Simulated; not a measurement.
# Counting the atoms in a cell of SrCu₂As₂

SrCu₂As₂ (space group I4/mmm, No. 139), a = 4.141 Å and c = 10.739 Å. The picture shows the structure after relaxing cell and atoms with PBE with D3(BJ) dispersion.

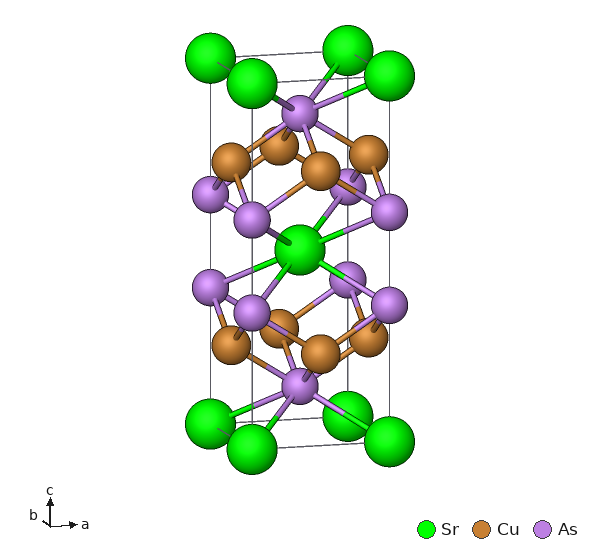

The picture shows more atoms than one cell owns: a corner is shared by eight cells, an edge by four and a face by two. That gives:

| element | place | drawn | share of each | atoms |
| --- | --- | --- | --- | --- |
| Sr | at a corner | 8 | 1/8 | 1 |
| Sr | inside | 1 | 1 | 1 |
| Cu | on a face | 8 | 1/2 | 4 |
| As | on an edge | 8 | 1/4 | 2 |
| As | inside | 2 | 1 | 2 |

So the cell holds 2 Sr, 4 Cu and 4 As, which is two formula units of SrCu₂As₂.

Its volume is 184.15 Å³ and the atoms in it weigh 729.11 u, so the density is 729.11 × 1.6605 / 184.15 = 6.57 g/cm³.

Run time: 55 s on 4 threads of Arm Neoverse V1, shared host (cell relaxation, PBE+D3(BJ), SrCu2As2, 5 atoms, k-mesh 10×10×10, cutoff 420 eV).
